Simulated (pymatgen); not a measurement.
# MnN: powder lines when the lattice is scaled

MnN, cubic, space group F4̄3m (No. 216), with a = 4.231 Å (computed by DFT). Kinematic patterns for Cu Kα radiation (1.5418 Å), computed for this cell and for copies with all axes scaled by −2.0 % and −1.0 %.

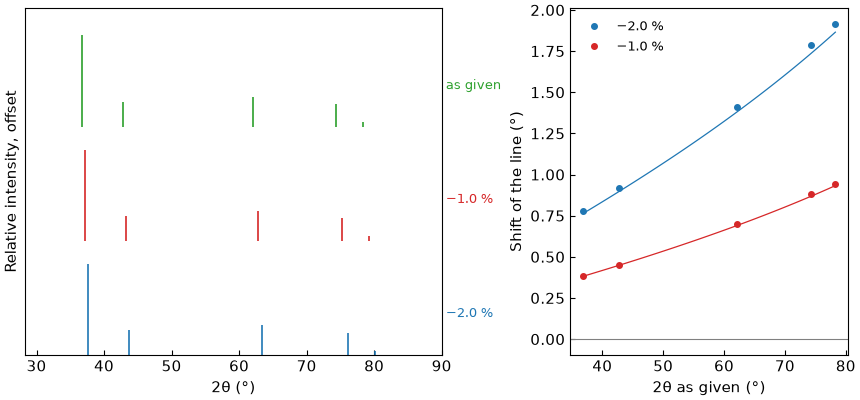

When every axis shrinks by 2.0 %, (111) at 36.79° moves by 0.78° and (222) at 78.28° by 1.92°. Differentiating Bragg's law gives Δ(2θ) = −2 tan θ · Δd/d (the curves on the right), so the same strain shifts lines at high angles most. That's why lattice constants are best taken from them. The run says nothing on whether this crystal structure is the stable one.

Wall times of the underlying runs (pymatgen, X-ray powder pattern, MnN): 3 runs, 2.1 to 2.2 s each, on 1 thread of Arm Neoverse N1, shared host.
